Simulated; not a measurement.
# How the atoms sit in MgTe

MgTe, cubic, space group Fm3̄m (No. 225); a = 5.846 Å. This is the relaxed structure, by LDA.

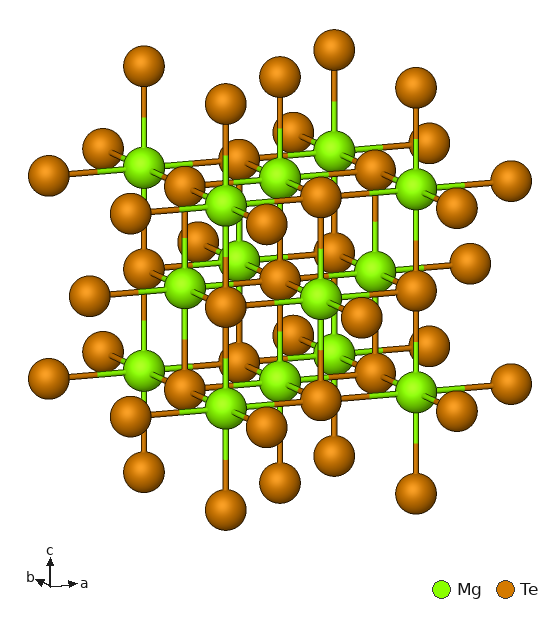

Atoms beyond the cell are drawn where they complete the neighbours of those inside.

Around each Mg lie six Te, at the corners of a regular octahedron, 2.92 Å away. The MgTe₆ octahedra share edges and corners with one another. Each Te is bound to six Mg. Taken together, the bonds run through the whole crystal in three dimensions.

The conventional cell holds 4 formula units in 199.8 Å³, which makes a density of 5.05 g/cm³. This is not the usual form of MgTe, which has the space group P6₃mc.

The run (cell relaxation, LDA, MgTe, 2 atoms, k-mesh 10×10×10, cutoff 420 eV) took 3 s on 4 threads of Arm Neoverse V2, shared host.
